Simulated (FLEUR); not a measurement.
## VClO: 5 runs along one coordinate

System: VClO (Pmmn, 6 atoms in the cell).
Method: Kohn-Sham DFT of a periodic cell, PBEsol, all-electron, spin-polarised (FLEUR MaX-R8.1 (later development tree)).

The 5 runs differ only in the geometry, by an even scaling of the cell at fixed fractional positions. The structure derives from an entry of the Crystallography Open Database.

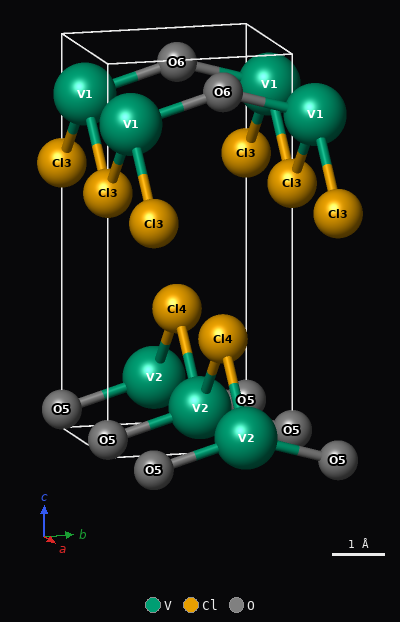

Figure 1. The structure of run 3 (ball-and-stick view of the cell of the calculation, repeated 2 × 1 × 1, seen slightly off an axis; atoms are numbered from 1 in the order of the input). An atom can appear more than once, as a periodic image.

**Input of run 3**
```
<?xml version="1.0" encoding="UTF-8" standalone="no"?>
<fleurInput fleurInputVersion="0.39">
   <comment>
      VClO                                                                                                
   </comment>
   <calculationSetup>
      <cutoffs Kmax="5.19" Gmax="16.1" GmaxXC="16.1" numbands="0"/>
      <scfLoop itmax="60" minDistance="0.00001" maxIterBroyd="15" imix="Anderson" alpha="0.05" precondParam="0.0" spinf="2.0" sdNocoIR="T"/>
      <coreElectrons ctail="T" frcor="F" kcrel="0" coretail_lmax="0"/>
      <xcFunctional name="PBEs" relativisticCorrections="F"/>
      <magnetism jspins="2"/>
      <soc l_soc="F" theta="0.0" phi="0.0" spav="F"/>
      <expertModes spex="0" secvar="F"/>
      <geometryOptimization l_f="F" forcealpha="1.0" forcemix="BFGS" epsdisp="0.0005" epsforce="0.0002"/>
      <ldaU l_linMix="F" mixParam="0.05" spinf="1.0"/>
   </calculationSetup>
   <cell>
      <bzIntegration valenceElectrons="52.0" mode="hist" fermiSmearingEnergy="0.00183747">
         <kPointListSelection listName="default-1"/>
         <!-- k-points included here -->
         <xi:include xmlns:xi="http://www.w3.org/2001/XInclude" href="kpts.xml"> </xi:include>
      </bzIntegration>
      <!-- symmetry operations included here -->
      <xi:include xmlns:xi="http://www.w3.org/2001/XInclude" href="sym.xml"> </xi:include>
      <bulkLattice scale="0.9932883884">
         <bravaisMatrix>
            <row-1>    6.2360962111799996     0.0000000000000000     0.0000000000000000</row-1>
            <row-2>    0.0000000000000000     7.1431647509879994     0.0000000000000000</row-2>
            <row-3>    0.0000000000000000     0.0000000000000000    14.9477336455860002</row-3>
         </bravaisMatrix>
      </bulkLattice>
   </cell>
   <atomSpecies>
      <species name="Vanadium (2.002" element="V" atomicNumber="23">
         <mtSphere radius="1.89" gridPoints="645" logIncrement="0.018"/>
         <atomicCutoffs lmax="8" lnonsphr="8"/>
         <electronConfig flipSpins="F">
            <coreConfig>(1s1/2) (2s1/2) (2p1/2) (2p3/2)</coreConfig>
            <valenceConfig>(3s1/2) (3p1/2) (3p3/2) (4s1/2) (3d3/2) (3d5/2)</valenceConfig>
            <stateOccupation state="(3d3/2)" spinUp="0.701" spinDown="0.499"/>
            <stateOccupation state="(3d5/2)" spinUp="1.8" spinDown="0.0"/>
         </electronConfig>
         <energyParameters s="4" p="4" d="3" f="4"/>
         <lo type="SCLO" l="0" n="3" eDeriv="0"/>
         <lo type="SCLO" l="1" n="3" eDeriv="0"/>
         <lo type="SCLO" l="1" n="3" eDeriv="1"/>
         <lo type="SCLO" l="2" n="3" eDeriv="2"/>
         <lo type="SCLO" l="3" n="4" eDeriv="2"/>
      </species>
      <species name="Chlorine (Cl)" element="Cl" atomicNumber="17">
         <mtSphere radius="2.11" gridPoints="721" logIncrement="0.016"/>
         <atomicCutoffs lmax="9" lnonsphr="9"/>
         <electronConfig flipSpins="F">
            <coreConfig>(1s1/2) (2s1/2) (2p1/2) (2p3/2)</coreConfig>
            <valenceConfig>(3s1/2) (3p1/2) (3p3/2)</valenceConfig>
            <stateOccupation state="(3p1/2)" spinUp="0.833333" spinDown="0.833333"/>
            <stateOccupation state="(3p3/2)" spinUp="1.666667" spinDown="1.666667"/>
         </electronConfig>
         <energyParameters s="3" p="3" d="3" f="4"/>
         <lo type="SCLO" l="0" n="3" eDeriv="2"/>
         <lo type="SCLO" l="1" n="3" eDeriv="2"/>
         <lo type="SCLO" l="2" n="3" eDeriv="2"/>
         <lo type="SCLO" l="3" n="4" eDeriv="2"/>
      </species>
      <species name="Oxygen (O)" element="O" atomicNumber="8">
         <mtSphere radius="1.45" gridPoints="493" logIncrement="0.021"/>
         <atomicCutoffs lmax="8" lnonsphr="8"/>
         <electronConfig flipSpins="F">
            <coreConfig>(1s1/2)</coreConfig>
            <valenceConfig>(2s1/2) (2p1/2) (2p3/2)</valenceConfig>
            <stateOccupation state="(2p1/2)" spinUp="0.666667" spinDown="0.666667"/>
            <stateOccupation state="(2p3/2)" spinUp="1.333333" spinDown="1.333333"/>
         </electronConfig>
         <energyParameters s="2" p="2" d="3" f="4"/>
         <lo type="SCLO" l="0" n="2" eDeriv="2"/>
         <lo type="SCLO" l="1" n="2" eDeriv="2"/>
         <lo type="SCLO" l="2" n="3" eDeriv="2"/>
      </species>
   </atomSpecies>
   <atomGroups>
      <atomGroup species="Vanadium (2.002">
         <relPos label="                   1">1.000/4.000 -1.000/4.000 -.1148000000</relPos>
         <relPos label="                   2">-1.000/4.000 1.000/4.000 .1148000000</relPos>
         <force calculate="T" relaxXYZ="TTT"/>
      </atomGroup>
      <atomGroup species="Chlorine (Cl)">
         <relPos label="                   3">-1.000/4.000 -1.000/4.000 -.3279000000</relPos>
         <relPos label="                   4">1.000/4.000 1.000/4.000 .3279000000</relPos>
         <force calculate="T" relaxXYZ="TTT"/>
      </atomGroup>
      <atomGroup species="Oxygen (O)">
         <relPos label="                   5">-1.000/4.000 -1.000/4.000 .0458000000</relPos>
         <relPos label="                   6">1.000/4.000 1.000/4.000 -.0458000000</relPos>
         <force calculate="T" relaxXYZ="TTT"/>
      </atomGroup>
   </atomGroups>
   <output dos="F" band="F" slice="F">
      <checks vchk="F" cdinf="F"/>
      <bandDOS minEnergy="-.5*Htr" maxEnergy="0.5*Htr" sigma="0.015" storeEVData="T"/>
      <vacuumDOS vacdos="F" integ="F" star="F" nstars="0" locx1="0.0" locy1="0.0" locx2="0.0" locy2="0.0" nstm="0" tworkf="0.0"/>
      <unfoldingBand unfoldBand="F" supercellX="1" supercellY="1" supercellZ="1"/>
      <plotting iplot="0" polar="F">
         <plot TwoD="T" vec1="  1.0  0.0  0.0" vec2="  0.0  1.0  0.0" vec3="  0.0  0.0  1.0" zero="  0.0  0.0  0.0" file="plot"/>
      </plotting>
      <chargeDensitySlicing numkpt="0" minEigenval="0.0" maxEigenval="0.0" nnne="0" pallst="F"/>
      <specialOutput eonly="F"/>
      <moessbauerParams electricFieldGradient="T" isomerShift="T" coreHyperfine="T" valenceHyperfine="T"/>
      <magneticCircularDichroism mcd="F" energyLo="-10.0" energyUp="0.0"/>
   </output>
  <!-- We include the file relax.xml here to enable relaxations (see documentation) -->
  <xi:include xmlns:xi="http://www.w3.org/2001/XInclude" href="relax.xml"> <xi:fallback/> </xi:include>
</fleurInput>
```

Command:
```bash
inpgen -f crystal.txt -profile fastHighL; mpirun -n 4 fleur_MPI -pe_per_kpt 1
```

Lattice vectors (Å) and fractional positions of run 3:
```
   3.277852    0.000000    0.000000
   0.000000    3.754630    0.000000
   0.000000    0.000000    7.856911
V   0.500000  0.000000  0.885200
V   0.000000  0.500000  0.114800
Cl  0.000000  0.000000  0.672100
Cl  0.500000  0.500000  0.327900
O   0.000000  0.000000  0.045800
O   0.500000  0.500000  0.954200
```

Run 2 has the same physical settings and fractional positions; its lattice vectors (Å) are:
```
   3.255400    0.000000    0.000000
   0.000000    3.728913    0.000000
   0.000000    0.000000    7.803095
```

**Results, with one run withheld**

| run | volume per atom (Å³) | free energy per atom, from the lowest run given (meV) |
| --- | --- | --- |
| 1 | 15.458 | 8.15 |
| 2 | 15.787 | ? |
| 3 | 16.116 | 0.00 |
| 4 | 16.445 | 3.49 |
| 5 | 16.774 | 11.38 |

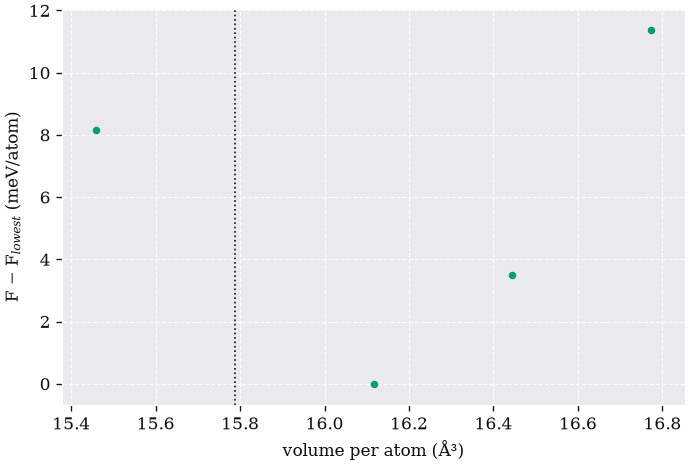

Figure 2. Free energy per atom of the runs given; the dotted line marks run 2.

Estimate the energy of run 2 from the others.

A quadratic polynomial in V^(−2/3) (the Birch–Murnaghan form), fitted to the 4 runs given, misses them by under 0.01 meV per atom. With x = V^(−2/3) − 0.15628 Å⁻², it reads F = 0.3524 − 1023.4 x + 5.3888e+05 x² (meV per atom). At run 2 it gives 1.38 meV per atom, and the run itself gives 1.34. The fit has its minimum at 16.040 Å³ per atom, where V d²F/dV² gives 118 GPa. Cell shape and fractional positions are held, so this is the stiffness under even scaling; the relaxed bulk modulus wasn't computed and can be far lower in a crystal of layers, chains or molecules like this one.

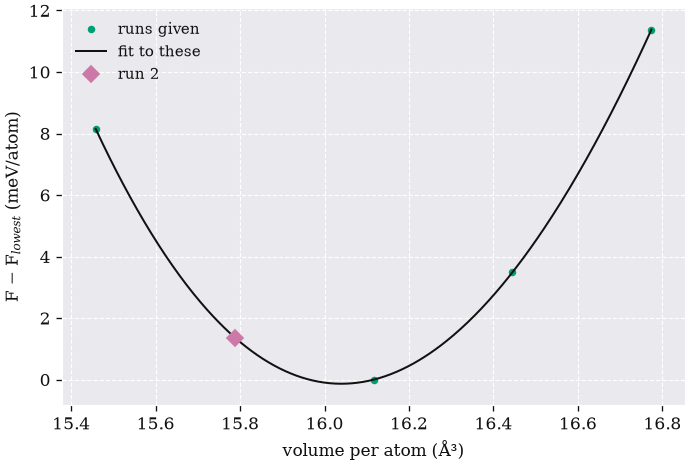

Figure 3. The fit and the withheld run.

**Output (run 2)**
```
Welcome to FLEUR        (www.flapw.de)
      MaX-Release 8.1          (www.max-centre.eu)

 ========== k-point set info ==========
 Selected k-point list: default-1
 k-point list type: mesh
 8 x 7 x 4
 Number of k points: 60

 ------------Calculation Setup---------------------------
 Number of MPI-tasks      :            4
 Number of PE/node        :            4
 Number of OMP-threads    :            1
 Using exactly            1  PE per kpt
 k-points in parallel     :            4
 Using exactly            1  PE per kpt
 Using exactly            1  PE per kpt
 pe's per k-point         :            1
 No of k-point loops      :           15
 Using exactly            1  PE per kpt
 Eigenvalue solver        :       lapack
 Number of basis functions:         1742
 Approximate size of matrices (H+S) per k-point:         0.045 GB
 --------------------------------------------------------

 Iteration:     1   Distance:      19.07047955 me/bohr^3

 Iteration:     2   Distance:      16.06158897 me/bohr^3

 Iteration:     3   Distance:       7.17232089 me/bohr^3

 Iteration:     4   Distance:       7.09954560 me/bohr^3

 Iteration:     5   Distance:       3.94010868 me/bohr^3

 Iteration:     6   Distance:       1.71915269 me/bohr^3

 Iteration:     7   Distance:       1.82122293 me/bohr^3

 Iteration:     8   Distance:       0.47338957 me/bohr^3

 Iteration:     9   Distance:       0.47703689 me/bohr^3

 Iteration:    10   Distance:       0.15129818 me/bohr^3

 Iteration:    11   Distance:       0.10660138 me/bohr^3

 Iteration:    12   Distance:       0.05705569 me/bohr^3

 Iteration:    13   Distance:       0.06241105 me/bohr^3

 Iteration:    14   Distance:       0.01473050 me/bohr^3

 Iteration:    15   Distance:       0.00930855 me/bohr^3

 Iteration:    16   Distance:       0.00780059 me/bohr^3

 Iteration:    17   Distance:       0.00531805 me/bohr^3

 Iteration:    18   Distance:       0.00187207 me/bohr^3

 Iteration:    19   Distance:       0.00064004 me/bohr^3

 Iteration:    20   Distance:       0.00051723 me/bohr^3

 Iteration:    21   Distance:       0.00066080 me/bohr^3

 Iteration:    22   Distance:       0.00017025 me/bohr^3

 Iteration:    23   Distance:       0.00005660 me/bohr^3

 Iteration:    24   Distance:       0.00003103 me/bohr^3

 Iteration:    25   Distance:       0.00001527 me/bohr^3

 Iteration:    26   Distance:       0.00000242 me/bohr^3

 ********************************************************************
 Run finished successfully
 Stop message:
   all done
 ********************************************************************
```

Wall time of the runs with 6 atoms in the input: PBEsol equation of state (4 runs), 11 to 13 min each; PBEsol single point, 16 min. They ran on 4 MPI ranks of Intel Xeon 6975P-C (Granite Rapids). This isn't a like-for-like benchmark. The hosts were shared with other jobs.
